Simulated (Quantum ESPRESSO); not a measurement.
# Bands by layer and vacuum level of the (100) face of rock-salt LiF (16-atom slab), part 4 of 4

Wanted: the bands by layer, the work function or ionisation potential, and valence spectra of the (100) face of rock-salt LiF (16-atom slab).

Quantum ESPRESSO 7.5; DFT, PBEsol, plane waves, ultrasoft GBRV pseudopotentials, scalar-relativistic.

So far, gap on the k-mesh (eV): step 2 (relaxing the atoms) 6.93; step 3 (self-consistent run) 6.92.

**5. Projected DOS and spectra (continued)**

Shapes are the site's partial DOS without matrix elements, which overweights lines from ligand s bands. Emission peaks, by row:

| line | energy (eV) | height (%) |
| --- | --- | --- |
| F K | -2.219 | 45.5 |
| F K | -0.4688 | 100 |
| F K, E along x | -2.219 | 45.72 |
| F K, E along x | -0.5688 | 95.79 |
| F K, E along y | -2.219 | 45.72 |
| F K, E along y | -0.5688 | 95.79 |
| F K, E along z | -2.269 | 45.06 |
| F K, E along z | -0.4188 | 113.8 |

Recipe: projected DOS times atomic cross section and asymmetry factor (linear light, 54.7° from the polarisation), occupied states only, a Lorentzian width of 0.2 eV growing by 0.08 eV per eV of binding energy, and a resolution of 0.2 eV. Each atom is damped by exp[−depth/(λ cos θ)], θ = 45° from the normal, λ from the universal curve. Curves are cut 10 eV under the photon energy, above any shell that the free atom's threshold puts out of reach, or at the lower edge of the window: 11.2 eV at 21.2 eV, 21.8 eV at 60 eV, 21.8 eV at 150 eV, 21.8 eV at 1486.7 eV and 21.8 eV at 5950 eV. Matrix elements of the solid and inelastic losses aren't modelled, nor non-dipole terms, which matter above 3 keV.

Share of each shell in the spectrum's area (%), by photon energy:

| shell | 21.2 eV | 60 eV | 150 eV | 1486.7 eV | 5950 eV |
| --- | --- | --- | --- | --- | --- |
| F 2s | 0.0 | 8.9 | 24.6 | 77.2 | 92.8 |
| F 2p | 99.4 | 91.0 | 75.3 | 22.8 | 7.1 |

Cross sections used, in Mb an electron:

| shell | 21.2 eV | 60 eV | 150 eV | 1486.7 eV | 5950 eV |
| --- | --- | --- | --- | --- | --- |
| F 2s | - | 0.35 | 0.17 | 0.0014 | 3.0e-5 |
| F 2p | 2.0 | 1.1 | 0.16 | 1.3e-4 | 6.9e-7 |

**6. Bands by layer**

The bands are solved at chosen points on the fixed potential, and their plane-wave coefficients give each state's share by layer.

bands.in reads:

```
&control
  calculation = 'bands'
  prefix = 'pes'
  outdir = './tmp'
  pseudo_dir = './pp'
  verbosity = 'high'
/
&system
  ibrav = 0
  nat = 16
  ntyp = 2
  ecutwfc = 40.0
  ecutrho = 200.0
  occupations = 'smearing'
  nbnd = 53
  smearing = 'fd'
  degauss = 0.00147
/
&electrons
  conv_thr = 9.6e-08
  mixing_beta = 0.3
  electron_maxstep = 120
  mixing_mode = 'local-TF'
  diago_full_acc = .true.
/
ATOMIC_SPECIES
F 18.9984 f_pbesol_v1.4.uspp.F.UPF
Li 6.9400 li_pbesol_v1.4.uspp.F.UPF
CELL_PARAMETERS angstrom
 2.848225940 0.000000000 0.000000000
 -2.848225940 2.848225940 0.000000000
 0.000000000 0.000000000 30.097998200
ATOMIC_POSITIONS crystal
F 1.000000000 0.500000000 0.733287930
Li 1.000000000 1.000000000 0.731165690
F 1.000000000 1.000000000 0.666226990
Li 1.000000000 0.500000000 0.666715010
F 1.000000000 0.500000000 0.600144150
Li 1.000000000 1.000000000 0.600116030
F 1.000000000 1.000000000 0.533457370
Li 1.000000000 0.500000000 0.533457370
F 1.000000000 0.500000000 0.466542630
Li 1.000000000 1.000000000 0.466542630
F 1.000000000 1.000000000 0.399855850
Li 1.000000000 0.500000000 0.399883970
F 1.000000000 0.500000000 0.333773010
Li 1.000000000 1.000000000 0.333284990
F 1.000000000 1.000000000 0.266712070
Li 1.000000000 0.500000000 0.268834310
K_POINTS crystal
30
 0.50000000 0.00000000 0.00000000 1
 0.45000000 0.00000000 0.00000000 1
 0.40000000 0.00000000 0.00000000 1
 0.35000000 0.00000000 0.00000000 1
 0.30000000 0.00000000 0.00000000 1
 0.25000000 0.00000000 0.00000000 1
 ! [... 22 more points ...]
 0.07142857 0.07142857 0.00000000 1
 0.03571429 0.03571429 0.00000000 1
```

Started as:

```
$ OMP_NUM_THREADS=1 mpirun -n 4 pw.x -nk 4 -in bands.in > bands.out
```

The log of the run:

```text
[banner, memory and clock lines left out]
Program PWSCF v.7.5 starts

          URL

     Atomic positions and unit cell read from directory:
     ./tmp/pes.save/

     Message from routine setup:
     using ibrav=0 with symmetry is DISCOURAGED, use correct ibrav instead

     G-vector sticks info

     bravais-lattice index     =            0
     lattice parameter (alat)  =       5.3824  a.u.
     unit-cell volume          =    1647.7188 (a.u.)^3
     number of atoms/cell      =           16
     number of atomic types    =            2
     number of electrons       =        80.00
     number of Kohn-Sham states=           53
     kinetic-energy cutoff     =      40.0000  Ry
     charge density cutoff     =     200.0000  Ry
     Exchange-correlation= SLA  PW   PSX  PSC
                           (   1   4  10   8   0   0   0)

     celldm(1)=   5.382367  celldm(2)=   0.000000  celldm(3)=   0.000000
     celldm(4)=   0.000000  celldm(5)=   0.000000  celldm(6)=   0.000000

     crystal axes: (cart. coord. in units of alat)
               a(1) = (   1.000000   0.000000   0.000000 )
               a(2) = (  -1.000000   1.000000   0.000000 )
               a(3) = (   0.000000   0.000000  10.567279 )

     reciprocal axes: (cart. coord. in units 2 pi/alat)
               b(1) = (  1.000000  1.000000 -0.000000 )
               b(2) = (  0.000000  1.000000  0.000000 )
               b(3) = (  0.000000 -0.000000  0.094632 )

     PseudoPot. # 1 for F  read from file:
     ./pp/f_pbesol_v1.4.uspp.F.UPF
     Pseudo is Ultrasoft, Zval =  7.0
     Generated by new atomic code, or converted to UPF format
     Using radial grid of  799 points,  4 beta functions with:
                l(1) =   0
                l(2) =   0
                l(3) =   1
                l(4) =   1
     Q(r) pseudized with  8 coefficients,  rinner =    0.950   0.950   0.950

     PseudoPot. # 2 for Li read from file:
     ./pp/li_pbesol_v1.4.uspp.F.UPF
     Pseudo is Ultrasoft, Zval =  3.0
     Generated by new atomic code, or converted to UPF format
     Using radial grid of  751 points,  5 beta functions with:
                l(1) =   0
                l(2) =   0
                l(3) =   0
                l(4) =   1
                l(5) =   1
     Q(r) pseudized with 10 coefficients,  rinner =    1.150   1.150   1.150

     atomic species   valence    mass     pseudopotential
     F                 7.00    18.99840     F ( 1.00)
     Li                3.00     6.94000     Li( 1.00)

     16 Sym. Ops., with inversion, found ( 8 have fractional translation)

                                    s                        frac. trans.

      isym =  1     identity

 cryst.   s( 1) = (     1          0          0      )
                  (     0          1          0      )
                  (     0          0          1      )

 cart.    s( 1) = (  1.0000000  0.0000000  0.0000000 )
                  (  0.0000000  1.0000000  0.0000000 )
                  (  0.0000000  0.0000000  1.0000000 )

      isym =  2     180 deg rotation - cart. axis [0,0,1]

 cryst.   s( 2) = (    -1          0          0      )
                  (     0         -1          0      )
                  (     0          0          1      )

 cart.    s( 2) = ( -1.0000000  0.0000000  0.0000000 )
                  (  0.0000000 -1.0000000  0.0000000 )
                  (  0.0000000  0.0000000  1.0000000 )

      isym =  3     180 deg rotation - cart. axis [0,1,0]

 cryst.   s( 3) = (    -1          0          0      )    f =(  0.0000000 )
                  (     2          1          0      )       ( -0.5000000 )
                  (     0          0         -1      )       (  0.0000000 )

 cart.    s( 3) = ( -1.0000000  0.0000000  0.0000000 )    f =(  0.5000000 )
                  (  0.0000000  1.0000000  0.0000000 )       ( -0.5000000 )
                  (  0.0000000  0.0000000 -1.0000000 )       (  0.0000000 )

      isym =  4     180 deg rotation - cart. axis [1,0,0]

 cryst.   s( 4) = (     1          0          0      )    f =(  0.0000000 )
                  (    -2         -1          0      )       (  0.5000000 )
                  (     0          0         -1      )       (  0.0000000 )

 cart.    s( 4) = (  1.0000000  0.0000000  0.0000000 )    f =( -0.5000000 )
                  (  0.0000000 -1.0000000  0.0000000 )       (  0.5000000 )
                  (  0.0000000  0.0000000 -1.0000000 )       (  0.0000000 )

      isym =  5     180 deg rotation - cart. axis [1,1,0]

 cryst.   s( 5) = (     1          1          0      )    f =(  0.0000000 )
                  (     0         -1          0      )       (  0.5000000 )
                  (     0          0         -1      )       (  0.0000000 )

 cart.    s( 5) = (  0.0000000  1.0000000  0.0000000 )    f =( -0.5000000 )
[...]
isym =  6     180 deg rotation - cart. axis [1,-1,0]

 cryst.   s( 6) = (    -1         -1          0      )    f =(  0.0000000 )
[...]
cart.    s( 6) = (  0.0000000 -1.0000000  0.0000000 )    f =( -0.5000000 )
[...]
isym =  7      90 deg rotation - cart. axis [0,0,-1]

 cryst.   s( 7) = (    -1         -1          0      )
                  (     2          1          0      )
                  (     0          0          1      )

 cart.    s( 7) = (  0.0000000  1.0000000  0.0000000 )
[...]
16        Li     tau(  16) = (  1.0000000  0.5000000  0.2688343  )

     number of k points=    30  Fermi-Dirac smearing, width (Ry)=  0.0015
                       cart. coord. in units 2pi/alat
        k(    1) = (   0.5000000   0.5000000   0.0000000), wk =   0.0666667
        k(    2) = (   0.4500000   0.4500000   0.0000000), wk =   0.0666667
        k(    3) = (   0.4000000   0.4000000   0.0000000), wk =   0.0666667
        k(    4) = (   0.3500000   0.3500000   0.0000000), wk =   0.0666667
        k(    5) = (   0.3000000   0.3000000   0.0000000), wk =   0.0666667
        k(    6) = (   0.2500000   0.2500000   0.0000000), wk =   0.0666667
        k(    7) = (   0.2000000   0.2000000   0.0000000), wk =   0.0666667
        k(    8) = (   0.1500000   0.1500000   0.0000000), wk =   0.0666667
        k(    9) = (   0.1000000   0.1000000   0.0000000), wk =   0.0666667
        k(   10) = (   0.0500000   0.0500000   0.0000000), wk =   0.0666667
[...]
cryst. coord.
[...]
k(   26) = (   0.1785714   0.1785714   0.0000000), wk =   0.0666667
        k(   27) = (   0.1428571   0.1428571   0.0000000), wk =   0.0666667
        k(   28) = (   0.1071429   0.1071429   0.0000000), wk =   0.0666667
        k(   29) = (   0.0714286   0.0714286   0.0000000), wk =   0.0666667
        k(   30) = (   0.0357143   0.0357143   0.0000000), wk =   0.0666667

     Dense  grid:    78593 G-vectors     FFT dimensions: (  25,  36, 270)

     Smooth grid:    56321 G-vectors     FFT dimensions: (  24,  32, 240)

     Dynamical RAM for                 wfc:       5.69 MB

     Dynamical RAM for     wfc (w. buffer):       5.69 MB

     Dynamical RAM for           str. fact:       2.40 MB

     Dynamical RAM for           local pot:       0.00 MB

     Dynamical RAM for          nlocal pot:      14.61 MB

     Dynamical RAM for                qrad:       0.97 MB

     Dynamical RAM for          rho,v,vnew:       9.16 MB

     Dynamical RAM for           G-vectors:       4.93 MB

     Dynamical RAM for          h,s,v(r/c):       0.51 MB

     Dynamical RAM for          <psi|beta>:       0.11 MB

     Dynamical RAM for                 psi:      11.39 MB

     Dynamical RAM for                hpsi:      11.39 MB

     Dynamical RAM for                spsi:      11.39 MB

     Dynamical RAM for      wfcinit/wfcrot:      11.45 MB

     Dynamical RAM for           addusdens:      18.89 MB

     The potential is recalculated from file :
     ./tmp/pes.save/charge-density

     negative rho (up, down):  2.042E-04 0.000E+00
     Starting wfcs are   72 randomized atomic wfcs

     Band Structure Calculation
     Davidson diagonalization with overlap

     Computing kpt #:     1  of     8 on this pool

     Computing kpt #:     2  of     8 on this pool

     Computing kpt #:     3  of     8 on this pool

     Computing kpt #:     4  of     8 on this pool

     Computing kpt #:     5  of     8 on this pool

     Computing kpt #:     6  of     8 on this pool

     Computing kpt #:     7  of     8 on this pool

     Computing kpt #:     8  of     8 on this pool

     ethr =  1.20E-10,  avg # of iterations = 50.6

     End of band structure calculation

          k = 0.5000 0.5000 0.0000 (  6984 PWs)   bands (ev):

   -43.5283 -43.5283 -43.3331 -43.3331 -43.3195 -43.3195 -43.3061 -43.3061
   -22.4660 -22.4660 -22.3697 -22.3697 -22.3553 -22.3553 -21.9817 -21.9817
    -6.2235  -6.2234  -6.0684  -6.0684  -5.7660  -5.7660  -5.3812  -5.3811
    -4.9894  -4.9894  -4.6636  -4.6636  -4.4093  -4.4093  -4.2518  -4.2518
    -4.2511  -4.2510  -4.1510  -4.1510  -4.0507  -4.0507  -3.5093  -3.5093
    11.3671  11.3671  11.4354  11.4354  11.4354  11.4354  11.4786  11.4786
    11.5978  11.5978  11.8163  11.8164  12.0858

          k = 0.4500 0.4500 0.0000 (  6982 PWs)   bands (ev):

   -43.5291 -43.5291 -43.3339 -43.3339 -43.3208 -43.3198 -43.3069 -43.3069
   -22.4787 -22.4785 -22.3851 -22.3797 -22.3747 -22.3596 -21.9941 -21.9941
    -6.1803  -6.1447  -6.0266  -6.0002  -5.7263  -5.7163  -5.3556  -5.3442
    -4.9906  -4.9555  -4.6867  -4.6331  -4.4397  -4.3823  -4.2644  -4.2473
[...]
11.4894  11.5253  11.6180  11.8490  11.9174

          k = 0.4000 0.4000 0.0000 (  6994 PWs)   bands (ev):

[...]
11.1832  11.4367  11.4623  11.4728  11.5285

          k = 0.3500 0.3500 0.0000 (  7022 PWs)   bands (ev):

[...]
10.2956  10.9525  10.9920  11.4999  11.5276

          k = 0.3000 0.3000 0.0000 (  7004 PWs)   bands (ev):

[...]
9.6891  10.0360  10.5439  11.3095  11.4265

          k = 0.2500 0.2500 0.0000 (  7064 PWs)   bands (ev):

[...]
8.8863   9.5823  10.0792  10.6795  11.2003

          k = 0.2000 0.2000 0.0000 (  7080 PWs)   bands (ev):

[...]
8.4667   9.3505   9.5084  10.4446  10.9357

          k = 0.1500 0.1500 0.0000 (  7083 PWs)   bands (ev):

[...]
8.1828   9.0641   9.2145  10.3661  10.5955

          k = 0.1000 0.1000 0.0000 (  7085 PWs)   bands (ev):

[...]
7.9566   8.8042   9.1266  10.3330  10.3423

          k = 0.0500 0.0500 0.0000 (  7095 PWs)   bands (ev):

[...]
7.8036   8.6840   9.0695  10.1918  10.3367

[...]
k = 0.1786 0.3571 0.0000 (  7024 PWs)   bands (ev):

[...]
8.9840   9.5068   9.7233  10.4883  10.6197

          k = 0.1429 0.2857 0.0000 (  7066 PWs)   bands (ev):

[...]
8.4278   9.1638   9.5858  10.2694  10.6707

          k = 0.1071 0.2143 0.0000 (  7084 PWs)   bands (ev):

[...]
8.1895   9.1433   9.1560  10.2566  10.6075

          k = 0.0714 0.1429 0.0000 (  7096 PWs)   bands (ev):

[...]
7.9910   8.8408   9.1205  10.3145  10.3689

          k = 0.0357 0.0714 0.0000 (  7100 PWs)   bands (ev):

[...]
-23.0419 -23.0035 -22.8931 -22.7356 -22.5618 -22.4186 -22.2761 -22.2713
    -6.1159  -5.8292  -5.3556  -4.8021  -4.3039  -4.2693  -4.1737  -4.1685
    -4.0721  -4.0045  -3.9356  -3.8309  -3.7617  -3.6663  -3.5671  -3.5283
    -3.4158  -3.3668  -3.3538  -3.2784  -3.2480  -3.2472  -3.2046  -3.1943
     3.9308   3.9787   4.7576   5.6093   6.0190   6.5477   6.6603   7.4348
     7.8172   8.6927   9.0734  10.2027  10.3349

     XML data file, pseudopotentials, collected wavefunctions

                                        0.00s GPU  (     546 calls)
```

Run time: 55 s. Hardware: 4 MPI ranks of Arm Neoverse V2, shared host.

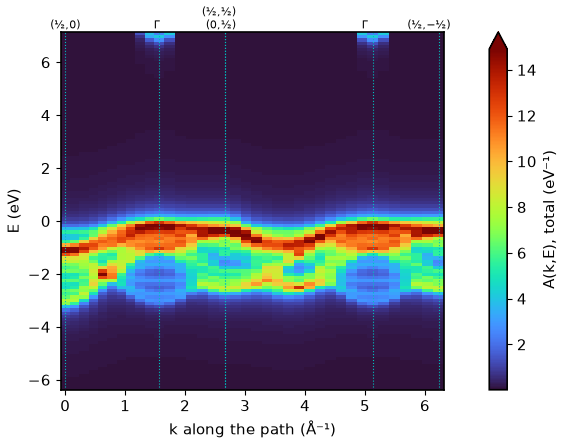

A(k,E), total over k along the path and E. Zero: valence-band maximum.

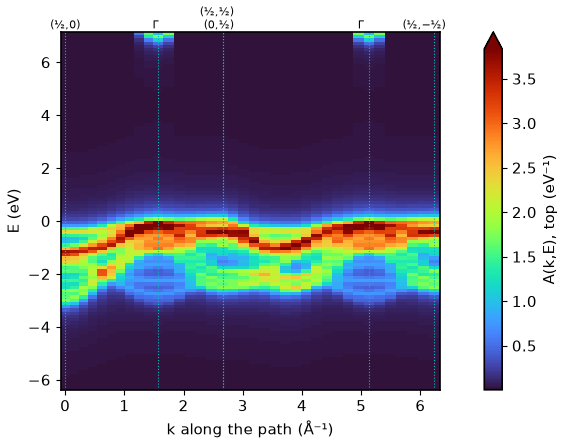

A(k,E), top over k along the path and E. Zero: valence-band maximum.

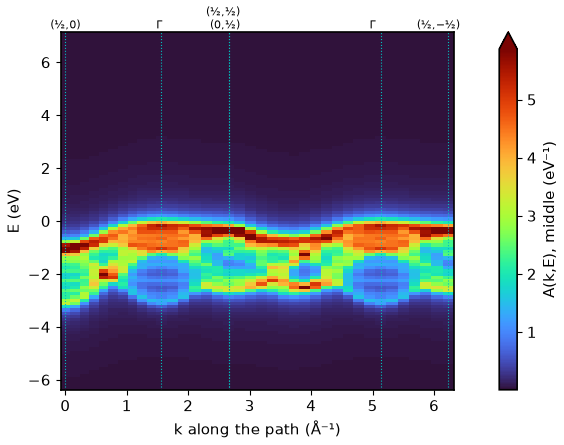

A(k,E), middle over k along the path and E. Zero: valence-band maximum.

Peaks of A(k,E) at the labelled points: for each region the eleven nearest the zero at most, each over 6 % of that point's highest, and the highest may be left out; weight and spread sum the levels within three half widths or 0.3 eV, so near peaks share levels. Peaks of the spectral function, the first 40 of 97 rows:

| point | weight on | E (eV) | A (1/eV) | weight near the peak | rms spread of levels (eV) |
| --- | --- | --- | --- | --- | --- |
| (½,0) | total | -3 | 7.761 | 6 | 0.19 |
| (½,0) | total | -2.66 | 6.507 | 6 | 0.281 |
| (½,0) | total | -2.28 | 6.229 | 6 | 0.317 |
| (½,0) | total | -1.88 | 6.714 | 6 | 0.293 |
| (½,0) | total | -1.12 | 16.08 | 12 | 0.197 |
| (½,0) | total | -0.42 | 5.398 | 2 | 0 |
| (½,0) | top | -2.96 | 1.83 | 1.414 | 0.181 |
| (½,0) | top | -2.66 | 1.802 | 1.632 | 0.272 |
| (½,0) | top | -2.28 | 1.493 | 1.505 | 0.321 |
| (½,0) | top | -1.86 | 1.616 | 1.56 | 0.299 |
| (½,0) | top | -1.52 | 2.403 | 2.9 | 0.261 |
| (½,0) | top | -1.18 | 3.663 | 2.674 | 0.18 |
| (½,0) | top | -0.4 | 2.311 | 0.992 | 0 |
| (½,0) | middle | -3.1 | 3.243 | 2.386 | 0.203 |
| (½,0) | middle | -2.66 | 2.476 | 2.03 | 0.267 |
| (½,0) | middle | -2.28 | 2.417 | 2.26 | 0.312 |
| (½,0) | middle | -1.88 | 2.325 | 2.135 | 0.297 |
| (½,0) | middle | -1.52 | 2.705 | 3.038 | 0.295 |
| (½,0) | middle | -1.04 | 7.031 | 4.359 | 0.107 |
| Γ | total | -3.04 | 2.822 | 2 | 0.15 |
| Γ | total | -2.76 | 2.974 | 2 | 0.15 |
| Γ | total | -2.26 | 2.873 | 1 | 0 |
| Γ | total | -1.64 | 3.444 | 1 | 0 |
| Γ | total | -1.04 | 12.95 | 10 | 0.192 |
| Γ | total | -0.62 | 12.01 | 12 | 0.274 |
| Γ | total | -0.16 | 16.29 | 10 | 0.117 |
| Γ | total | 6.94 | 4.148 | 2 | 0.024 |
| Γ | top | -2.76 | 0.752 | 0.392 | 0.137 |
| Γ | top | -2.26 | 0.813 | 0.299 | 0 |
| Γ | top | -1.64 | 0.811 | 0.235 | 0 |
| Γ | top | -1 | 2.976 | 2.35 | 0.183 |
| Γ | top | -0.62 | 2.944 | 2.99 | 0.279 |
| Γ | top | -0.14 | 4.622 | 2.714 | 0.11 |
| Γ | top | 6.94 | 1.68 | 0.812 | 0.024 |
| Γ | middle | -3.06 | 1.477 | 0.844 | 0.136 |
| Γ | middle | -2.26 | 1.07 | 0.372 | 0 |
| Γ | middle | -1.64 | 1.35 | 0.388 | 0 |
| Γ | middle | -1.06 | 5.148 | 4.097 | 0.197 |
| Γ | middle | -0.62 | 4.784 | 4.587 | 0.262 |
| Γ | middle | -0.2 | 5.593 | 4.585 | 0.201 |

States with weight above 0.08 nearest the zero at (½,0) of the zone, within the window kept, -3.1 to 7.3 eV (levels that the program groups as degenerate share a row):

| E (eV) | weight, total | weight, top | weight, middle |
| --- | --- | --- | --- |
| -2.96 | 2.00 | 0.57 | 0.45 |
| -2.65 | 2.00 | 0.60 | 0.79 |
| -2.27 | 2.00 | 0.46 | 0.80 |
| -1.88 | 2.00 | 0.44 | 0.68 |
| -1.55 | 2.00 | 0.65 | 0.66 |
| -1.30 | 2.00 | 0.71 | 0.33 |
| -1.14 | 4.00 | 1.09 | 1.38 |
| -1.04 | 2.00 | 0.15 | 1.13 |
| -0.94 | 2.00 | 0.07 | 1.53 |
| -0.40 | 2.00 | 0.99 | 0.01 |

States with weight above 0.08 nearest the zero at Γ of the zone, within the window kept, -3.1 to 7.3 eV (levels that the program groups as degenerate share a row):

| E (eV) | weight, total | weight, top | weight, middle |
| --- | --- | --- | --- |
| -1.01 | 2.00 | 0.57 | 0.48 |
| -0.83 | 2.00 | 0.56 | 0.87 |
| -0.64 | 1.00 | 0.32 | 0.33 |
| -0.61 | 2.00 | 0.41 | 0.91 |
| -0.39 | 2.00 | 0.31 | 0.86 |
| -0.33 | 1.00 | 0.36 | 0.16 |
| -0.21 | 2.00 | 0.46 | 0.97 |
| -0.15 | 1.00 | 0.16 | 0.53 |
| -0.11 | 2.00 | 0.86 | 0.16 |
| -0.08 | 2.00 | 0.56 | 0.66 |

States with weight above 0.08 nearest the zero at (0,½) of the zone, within the window kept, -3.1 to 7.3 eV (levels that the program groups as degenerate share a row):

| E (eV) | weight, total | weight, top | weight, middle |
| --- | --- | --- | --- |
| -2.21 | 2.00 | 0.52 | 0.88 |
| -1.88 | 2.00 | 0.64 | 0.52 |
| -1.23 | 2.00 | 0.36 | 0.94 |
| -0.88 | 2.00 | 0.58 | 0.57 |
| -0.54 | 2.00 | 0.52 | 0.80 |
| -0.42 | 2.00 | 0.99 | 0.01 |
| -0.33 | 2.00 | 0.00 | 1.50 |
| -0.32 | 2.00 | 0.00 | 1.52 |
| -0.32 | 2.00 | 0.59 | 0.58 |
| 0.00 | 2.00 | 1.00 | 0.00 |

States with weight above 0.08 nearest the zero at (½,½) of the zone, within the window kept, -3.1 to 7.3 eV (levels that the program groups as degenerate share a row):

| E (eV) | weight, total | weight, top | weight, middle |
| --- | --- | --- | --- |
| -2.21 | 2.00 | 0.52 | 0.88 |
| -1.88 | 2.00 | 0.64 | 0.52 |
| -1.23 | 2.00 | 0.36 | 0.94 |
| -0.88 | 2.00 | 0.58 | 0.57 |
| -0.54 | 2.00 | 0.52 | 0.80 |
| -0.42 | 2.00 | 0.99 | 0.01 |
| -0.33 | 2.00 | 0.00 | 1.50 |
| -0.32 | 2.00 | 0.00 | 1.52 |
| -0.32 | 2.00 | 0.59 | 0.58 |
| 0.00 | 2.00 | 1.00 | 0.00 |

**7. What came out**

```yaml
ionisation_potential: 7.68 eV
electron_affinity_kohn_sham: 0.76 eV
states_held_at_the_top: 0.00 eV at (0,½) (50 % on each face); -0.40 eV at (½,0) (50 % on each face); -0.42 eV at (0,½) (50 % on each face)
```

In words: The valence top of the (100) face of rock-salt LiF (16-atom slab) lies 7.68 eV below the vacuum and the lowest empty level 0.76 eV. The gap on the path is indirect, from (0,½) to Γ. 3 levels of weight over 0.3 between −3.0 and 3.0 eV at the labelled points keep to the outer layers (over 36 % in the top region, under 6 % in the middle), as surface states do (in so thin a slab a quantum-well level with a node in the middle can look the same); of these the nearest to the zero is at 0.00 eV ((0,½)). At 21.2 eV the valence spectrum has its highest listed peaks within 10.8 eV at 0.5 eV (F 2p) and 2.2 eV (F 2p). At 1486.7 eV the valence spectrum has its highest listed peaks within 13 eV at 0.5 eV (F 2p) and 2.2 eV (F 2p), and the deeper F 2s line at 19.4 eV is higher still. The shell named is the one with most of the intensity, cross sections included, not always the one with most states there. In the main run, from 1486.7 eV towards hard X-rays the F 2s share grows by 16 points, as its cross section falls more slowly with photon energy than those of the shells it gains on. The affinity uses the Kohn–Sham gap, which is too small, so the true affinity is lower and the true ionisation potential usually higher.

[Logs are printed without paths, hosts, clocks, repeated set-up lines and the standing remarks that a program may print on its own settings, such as how far it seeks lower states.]

[Hosts, paths, dates, database ids (printed as entryN), source tags and the programs' standing remarks are cut or masked in the printed files.]

[Maps of the electrostatic potential energy from the unnamed code leave out the sawtooth potential of an applied field or a dipole correction, so their vacuum need not be flat; work functions include it.]
